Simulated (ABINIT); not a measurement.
# BN (P6_3/mmc): G0W0 in ABINIT against the bands in the screening

Aim: move the bands in the screening of a G0W0 run on BN (P6_3/mmc) over a wide range.

Program: ABINIT 10.8.3. Level of theory: PBE and many-body steps on it, plane waves. Results are calculated unless marked as measured.

The database entry behind the starting cell differs from later determinations by our own check (about 0.3 % short, minor phase), so it need not match the best structure at ambient conditions.

### Step 1. Starting point

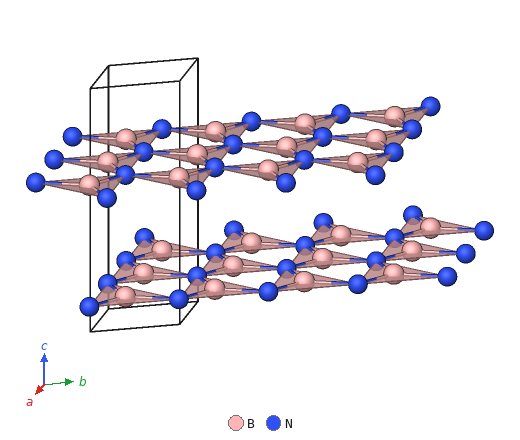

The starting structure, seen slightly off an axis (boron pink, nitrogen blue). 3×4×1 cells are drawn. Some periodic images of atoms are drawn too.

The cell and positions come from the Crystallography Open Database and are kept as given unless a step says otherwise.

### Step 2. Screening, 3×3×2 mesh, 16 bands, screening to 106.1 eV

This step: ABINIT 10.8.3; RPA screening on PBE, plane waves, norm-conserving pseudopotentials.

The RPA dielectric matrix is built and inverted for each q.

run.abi

```
acell 3*1.0 Angstrom
rprim 
  2.498240000029 -0.000000000007 0.000000000000
  -1.249120000009 2.163539304779 0.000000000000
  0.000000000000 0.000000000000 6.635700000000
ntypat 2
znucl 5 7
natom 4
typat 1 1 2 2
xred 
  0.333333333333 0.666666666667 0.250000000000
  0.666666666667 0.333333333333 0.750000000000
  0.333333333333 0.666666666667 0.750000000000
  0.666666666667 0.333333333333 0.250000000000
pp_dirpath "pseudos"
pseudos "B.upf, N.upf"
ecut 36
ngkpt 3 3 2
nshiftk 1
shiftk 0 0 0
kptopt 1
chksymbreak 0
istwfk *1
occopt 1
irdwfk 1
optdriver 3
nband 16
ecuteps 3.9
inclvkb 2
awtr 1
symchi 1
indata_prefix "in"
outdata_prefix "out"
tmpdata_prefix "tmp"
```

Launch:

```console
OMP_NUM_THREADS=1 mpirun -n 4 abinit run.abi > log
```

The program printed:

```text
.Version 10.8.3 of ABINIT. v10.8.2 released Aug 2026.

 Symmetries : space group P6_3/m m c (#194); Bravais hP (primitive hexag.)
[... echo of the input left out ...]
== DATASET  1 ==================================================================
-   mpi_nproc: 4, omp_nthreads: 1 (-1 if OMP is not activated)

--- !DatasetInfo
iteration_state: {dtset: 1, }
dimensions: {natom: 4, nkpt: 6, mband: 16, nsppol: 1, nspinor: 1, nspden: 1, mpw: 2505, }
cutoff_energies: {ecut:  36.0, pawecutdg:  -1.0, }
electrons: {nelect:   1.60000000E+01, charge:   0.00000000E+00, occopt:   1.00000000E+00, tsmear:   1.00000000E-02, }

 SCREENING: Calculation of the susceptibility and dielectric matrices

 Based on a program developped by R.W. Godby, V. Olevano, G. Onida, and L. Reining.
 Incorporated in ABINIT by V. Olevano, G.-M. Rignanese, and M. Torrent.
.Using double precision arithmetic ; gwpc =  8

[... cell and pseudopotentials left out ...]
--------------------------------------------------------------------------------

 ==== K-mesh for the wavefunctions ====
 Number of points in the irreducible wedge :     6
[... list of points left out ...]
 Together with 24 symmetry operations and time-reversal symmetry
 yields    18 points in the full Brillouin Zone.

 ==== Q-mesh for the screening function ====
 Number of points in the irreducible wedge :     6
[... list of points left out ...]
 Together with 24 symmetry operations and time-reversal symmetry
 yields    18 points in the full Brillouin Zone.

 setmesh: FFT mesh size selected  =    18x   18x   48
          total number of points  =        15552

 vcoul_init : cutoff-mode = AUXILIARY_FUNCTION
 q-points for optical limit:   1
     1)      0.000010    0.000020    0.000030

- screening: taking advantage of time-reversal symmetry
- Maximum band index for partially occupied states nbvw = 8
- Remaining bands to be divided among processors   nbcw = 8
- Number of bands treated by each node ~2

 Number of electrons calculated from density =   16.0000; Expected =   16.0000
 average of density, n =  0.066106
 r_s =    1.5342
 omega_plasma =   24.8013 [eV]

 calculating chi0 at frequencies [eV] :
  1    0.000000E+00    0.000000E+00
  2    0.000000E+00    2.480130E+01

--------------------------------------------------------------------------------
  q-point number  1        q = ( 0.000000, 0.000000, 0.000000) [r.l.u.]
--------------------------------------------------------------------------------
[... chi0 elements left out ...]
 For q-point:  0.000010 0.000020 0.000030
  dielectric constant =   4.6407
  dielectric constant without local fields =   4.8780

  Average fulfillment of the sum rule on Im[epsilon] for q-point    1 :     23.18  [%]
[... wings left out ...]
  q-point number  2        q = ( 0.333333, 0.000000, 0.000000) [r.l.u.]
--------------------------------------------------------------------------------
[... chi0 elements left out ...]
  Average fulfillment of the sum rule on Im[epsilon] for q-point    2 :     30.19  [%]

 [... 4 further q-points ...]
```

Wall time 2.1 s (4 MPI ranks of Arm Neoverse V2, shared host); peak memory 0.09 GiB; 8.1 s of CPU time.

Numbers from this step:

```
ε∞ with local fields, on this mesh, along the program's q direction : 4.641
the same without local fields                                       : 4.878
plasma frequency                                                    : 24.80 eV
plane waves in the screening matrix                                 : 83
```

Local fields lower ε∞ by 5 %. On a Γ-centred mesh this coarse the value itself is usually too large, while a short band sum pulls it down.

### Step 3. 16 bands

The self-energy is evaluated for the states that the input lists, and the levels follow from it, in one-shot runs by the linearised quasiparticle equation.

This step: G0W0 on PBE, plane waves, norm-conserving pseudopotentials.

Edit run.abi of step 2 so:

```diff
@@ -25,8 +25,17 @@
 irdwfk 1
-optdriver 3
-nband 16
+optdriver 4
+nband 22
+gwcalctyp 0
+ecutsigx 36
+symsigma 1
+nkptgw 2
+kptgw 
+  0.3333333333 0.3333333333 0.5000000000
+  0.0000000000 0.0000000000 0.0000000000
+bdgw 
+  7 10
+  7 10
 ecuteps 3.9
-inclvkb 2
-awtr 1
-symchi 1
+irdscr 1
+ppmodel 1
 indata_prefix "in"
```

The program printed:

```text
.Version 10.8.3 of ABINIT. v10.8.2 released Aug 2026.

 Symmetries : space group P6_3/m m c (#194); Bravais hP (primitive hexag.)
[... echo of the input left out ...]
== DATASET  1 ==================================================================
-   mpi_nproc: 4, omp_nthreads: 1 (-1 if OMP is not activated)

--- !DatasetInfo
iteration_state: {dtset: 1, }
dimensions: {natom: 4, nkpt: 6, mband: 22, nsppol: 1, nspinor: 1, nspden: 1, mpw: 2505, }
cutoff_energies: {ecut:  36.0, pawecutdg:  -1.0, }
electrons: {nelect:   1.60000000E+01, charge:   0.00000000E+00, occopt:   1.00000000E+00, tsmear:   1.00000000E-02, }

 SIGMA: Calculation of the GW corrections

 Based on a program developped by R.W. Godby, V. Olevano, G. Onida, and L. Reining.
 Incorporated in ABINIT by V. Olevano, G.-M. Rignanese, and M. Torrent.
.Using double precision arithmetic ; gwpc =  8

[... cell and pseudopotentials left out ...]
--------------------------------------------------------------------------------

 ==== K-mesh for the wavefunctions ====
 Number of points in the irreducible wedge :     6
[... list of points left out ...]
 Together with 24 symmetry operations and time-reversal symmetry
 yields    18 points in the full Brillouin Zone.

 ==== Q-mesh for screening function ====
 Number of points in the irreducible wedge :     6
[... list of points left out ...]
 Together with 24 symmetry operations and time-reversal symmetry
 yields    18 points in the full Brillouin Zone.

 vcoul_init : cutoff-mode = AUXILIARY_FUNCTION
 q-points for optical limit:   1
     1)      0.000010    0.000020    0.000030
 setmesh: FFT mesh size selected  =    24x   24x   72
          total number of points  =        41472

 Number of electrons calculated from density =   16.0000; Expected =   16.0000
 average of density, n =  0.066106
 r_s =    1.5342
 omega_plasma =   24.8013 [eV]

 === KS Band Gaps ===
  >>>> For spin  1
   Minimum direct gap =   4.6865 [eV], located at k-point      :   0.3333  0.3333  0.5000
   Fundamental gap    =   4.6865 [eV], Top of valence bands at :   0.3333  0.3333  0.5000
                                       Bottom of conduction at :   0.3333  0.3333  0.5000
 SIGMA fundamental parameters:
 PLASMON POLE MODEL  1
 number of plane-waves for SigmaX                 2481
 number of plane-waves for SigmaC and W             83
 number of plane-waves for wavefunctions          2481
 number of bands                                    22
 number of independent spin polarizations            1
 number of spinorial components                      1
 number of k-points in IBZ                           6
 number of q-points in IBZ                           6
 number of symmetry operations                      24
 number of k-points in BZ                           18
 number of q-points in BZ                           18
 number of frequencies for dSigma/dE                 9
 frequency step for dSigma/dE [eV]                0.25
 number of omega for Sigma on real axis              0
 max omega for Sigma on real axis  [eV]           0.00
 zcut for avoiding poles [eV]                     0.10

 EPSILON^-1 parameters (SCR file):
 dimension of the eps^-1 matrix on file             83
 dimension of the eps^-1 matrix used                83
 number of plane-waves for wavefunctions          2481
 number of bands                                    16
 number of q-points in IBZ                           6
 number of frequencies                               2
 number of real frequencies                          1
 number of imag frequencies                          1

 matrix elements of self-energy operator (all in [eV])

 Perturbative Calculation

--- !SelfEnergy_ee
iteration_state: {dtset: 1, }
kpoint     : [   0.333,    0.333,    0.500, ]
spin       : 1
KS_gap     :    4.686
QP_gap     :    6.597
Delta_QP_KS:    1.911
data: !SigmaeeData |
     Band     E0 <VxcDFT>   SigX SigC(E0)      Z dSigC/dE  Sig(E)    E-E0       E
        7   2.846 -16.653 -19.445   3.142   0.812  -0.231 -16.369   0.285   3.131
        8   2.846 -16.653 -19.445   3.142   0.812  -0.231 -16.369   0.285   3.131
        9   7.533 -10.898  -5.334  -2.953   0.841  -0.189  -8.702   2.196   9.728
       10   7.533 -10.898  -5.334  -2.953   0.841  -0.189  -8.702   2.196   9.728

--- !SelfEnergy_ee
iteration_state: {dtset: 1, }
kpoint     : [   0.000,    0.000,    0.000, ]
spin       : 1
KS_gap     :    6.597
QP_gap     :    7.831
Delta_QP_KS:    1.234
data: !SigmaeeData |
     Band     E0 <VxcDFT>   SigX SigC(E0)      Z dSigC/dE  Sig(E)    E-E0       E
        7   1.549 -18.475 -22.332   3.851   0.820  -0.220 -18.480  -0.005   1.544
        8   1.549 -18.475 -22.332   3.851   0.820  -0.220 -18.480  -0.005   1.544
        9   8.146  -8.633  -4.490  -2.723   0.866  -0.155  -7.403   1.230   9.375
       10  13.178 -13.714  -7.123  -3.421   0.807  -0.240 -11.156   2.558  15.736

== END DATASET(S) ==============================================================
================================================================================

 -outvars: echo values of variables after computation  --------
           etotal      0.0000000000E+00
            nband          22
             nkpt           6
          spgroup         194
 [... the other variables as echoed above ...]

 Calculation completed.
```

The job ended after 2.1 s (4 MPI ranks; peak memory 0.1 GiB).

Numbers from this step:

* G0W0 gap on the points computed: 6.244 eV
* starting gap on the mesh: 4.686 eV
* k of the valence top: 0.3333, 0.3333, 0.5
* k of the conduction bottom: 0, 0, 0
* Z at the valence top: 0.812
* Z at the conduction bottom: 0.866
* least direct G0W0 gap on the computed points: 6.597 eV

The gap on the mesh goes from 4.69 eV to 6.24 eV, a correction of +1.56 eV.

### Step 4. Screening, 3×3×2 mesh, 22 bands, screening to 106.1 eV

This step: RPA screening on PBE, plane waves, norm-conserving pseudopotentials.

Edit run.abi of step 3 so:

```diff
@@ -25,17 +25,8 @@
 irdwfk 1
-optdriver 4
+optdriver 3
 nband 22
-gwcalctyp 0
-ecutsigx 36
-symsigma 1
-nkptgw 2
-kptgw 
-  0.3333333333 0.3333333333 0.5000000000
-  0.0000000000 0.0000000000 0.0000000000
-bdgw 
-  7 10
-  7 10
 ecuteps 3.9
-irdscr 1
-ppmodel 1
+inclvkb 2
+awtr 1
+symchi 1
 indata_prefix "in"
```

The program printed:

```text
.Version 10.8.3 of ABINIT. v10.8.2 released Aug 2026.

 Symmetries : space group P6_3/m m c (#194); Bravais hP (primitive hexag.)
[... echo of the input left out ...]
== DATASET  1 ==================================================================
-   mpi_nproc: 4, omp_nthreads: 1 (-1 if OMP is not activated)

--- !DatasetInfo
iteration_state: {dtset: 1, }
dimensions: {natom: 4, nkpt: 6, mband: 22, nsppol: 1, nspinor: 1, nspden: 1, mpw: 2505, }
cutoff_energies: {ecut:  36.0, pawecutdg:  -1.0, }
electrons: {nelect:   1.60000000E+01, charge:   0.00000000E+00, occopt:   1.00000000E+00, tsmear:   1.00000000E-02, }

 SCREENING: Calculation of the susceptibility and dielectric matrices

 Based on a program developped by R.W. Godby, V. Olevano, G. Onida, and L. Reining.
 Incorporated in ABINIT by V. Olevano, G.-M. Rignanese, and M. Torrent.
.Using double precision arithmetic ; gwpc =  8

[... cell and pseudopotentials left out ...]
--------------------------------------------------------------------------------

 ==== K-mesh for the wavefunctions ====
 Number of points in the irreducible wedge :     6
[... list of points left out ...]
 Together with 24 symmetry operations and time-reversal symmetry
 yields    18 points in the full Brillouin Zone.

 ==== Q-mesh for the screening function ====
 Number of points in the irreducible wedge :     6
[... list of points left out ...]
 Together with 24 symmetry operations and time-reversal symmetry
 yields    18 points in the full Brillouin Zone.

 setmesh: FFT mesh size selected  =    18x   18x   48
          total number of points  =        15552

 vcoul_init : cutoff-mode = AUXILIARY_FUNCTION
 q-points for optical limit:   1
     1)      0.000010    0.000020    0.000030

- screening: taking advantage of time-reversal symmetry
- Maximum band index for partially occupied states nbvw = 8
- Remaining bands to be divided among processors   nbcw = 14
- Number of bands treated by each node ~3

 Number of electrons calculated from density =   16.0000; Expected =   16.0000
 average of density, n =  0.066106
 r_s =    1.5342
 omega_plasma =   24.8013 [eV]

 calculating chi0 at frequencies [eV] :
  1    0.000000E+00    0.000000E+00
  2    0.000000E+00    2.480130E+01

--------------------------------------------------------------------------------
  q-point number  1        q = ( 0.000000, 0.000000, 0.000000) [r.l.u.]
--------------------------------------------------------------------------------
[... chi0 elements left out ...]
 For q-point:  0.000010 0.000020 0.000030
  dielectric constant =   4.7532
  dielectric constant without local fields =   5.0264

  Average fulfillment of the sum rule on Im[epsilon] for q-point    1 :     37.44  [%]
[... wings left out ...]
  q-point number  2        q = ( 0.333333, 0.000000, 0.000000) [r.l.u.]
--------------------------------------------------------------------------------
[... chi0 elements left out ...]
  Average fulfillment of the sum rule on Im[epsilon] for q-point    2 :     44.62  [%]

 [... 4 further q-points ...]
```

Run time: 2.3 s. Hardware: 4 MPI ranks; peak memory 0.09 GiB; 9 s of CPU time.

Numbers from this step:

```yaml
eps_infinity_with_local_fields_on_this_mesh_along_the_program_s_q_direction: 4.753
the_same_without_local_fields: 5.026
plasma_frequency: 24.80 eV
plane_waves_in_the_screening_matrix: 83
```

[end of part 1 of 2]

[Paths, hosts, dates, memory and timing lines, banners, echoed tables and standing remarks are left out of the program output.]

[Logs are printed without paths, hosts, clocks, repeated set-up lines and the standing remarks that a program may print on its own settings, such as how far it seeks lower states.]

[Runs of the session that timed out or met a known fault of the program may be left out.]

[Hosts, paths, dates, database ids (printed as entryN), source tags and the programs' standing remarks are cut or masked in the printed files.]

[G0W0 gaps are taken among the corrected bands and points alone; a level outside them can change the order at an edge.]

[Where the unnamed code stands beside ABINIT at settings called matched, ABINIT's density can come from a denser mesh and the files from another edition; pairs whose starting gaps differed by over 0.03 eV were left out, so agreement reads better than it is.]
